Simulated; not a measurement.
# Optical response of MgTe

MgTe, cubic, space group F4̄3m (No. 216), a = 6.464 Å. The response was computed with PBE, for independent particles, on a mesh of 14 × 14 × 14 k-points, with Gaussian lines of 0.25 eV full width.

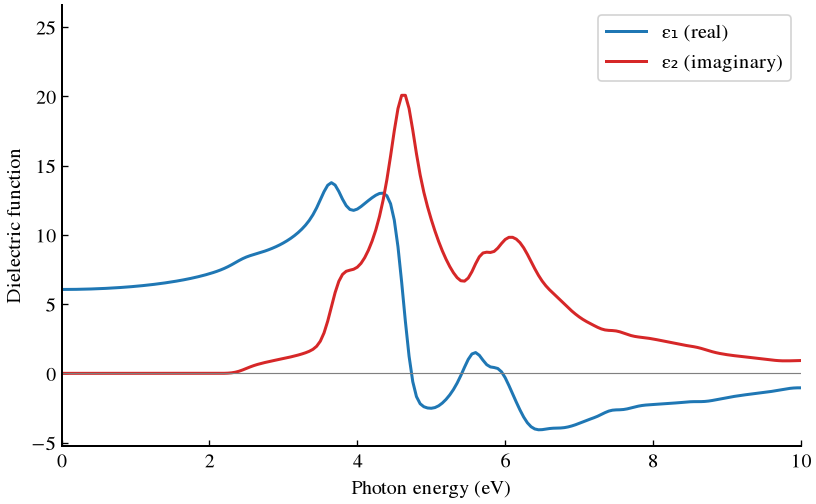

**What refractive index does the plot give for light well below the gap?** √6.05 = 2.46.

**At which photon energy is ε₂ largest?** At 4.6 eV.

The attraction between electron and hole is left out; it would move strength to lower energies. Local fields are left out too. Two errors of the gap work against each other: PBE as a rule makes it too small, and leaving out spin–orbit coupling, which is sizeable for Te, as a rule makes it too large. MgTe normally takes another structure (P6₃mc).

Cost of the run (SCF and optical response, PBE, MgTe, 2 atoms, k-mesh 6×6×6, cutoff 420 eV, dense mesh 14×14×14): 13 s of wall time on 4 threads of Arm Neoverse V2, shared host.
